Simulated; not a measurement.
# Heat capacity of KI from its phonons

KI, cubic, space group Fm3̄m (No. 225), with a = 6.818 Å. The phonons behind the curve were computed with LDA by density-functional perturbation theory on 4 × 4 × 4 wavevectors (a plane-wave cutoff of 420 eV and 8 × 8 × 8 k-points), at the computed lattice constants.

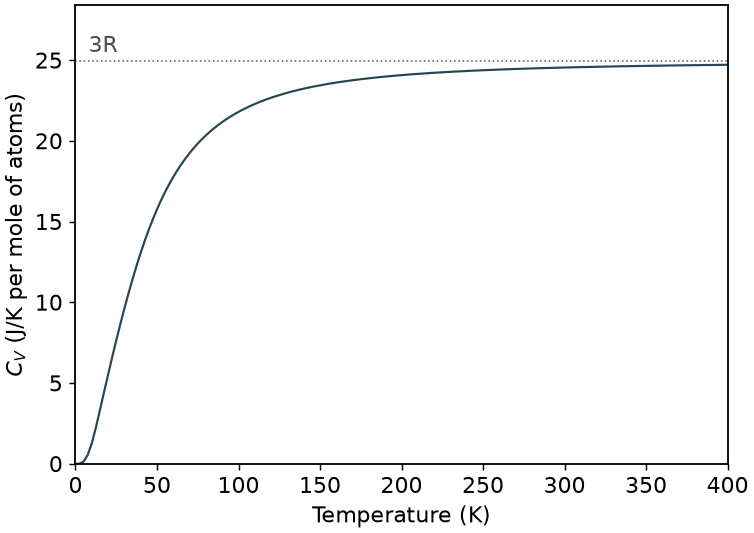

At 300 K the heat capacity is 24.6 J/K per mole of atoms, 98 % of the classical 3R = 24.9. It passes half of the classical value at 38 K. The highest phonon frequency is 146 cm⁻¹, which corresponds to 210 K: far below that temperature the stiffest modes are hardly excited. All of this is harmonic, at constant volume.

Measured cost: 5.3 min on 4 threads of Intel Xeon at 2.50GHz (Skylake/Cascade Lake), shared host (DFPT phonons, LDA, KI, 2 atoms, k-mesh 8×8×8, cutoff 420 eV, q-mesh 4×4×4).
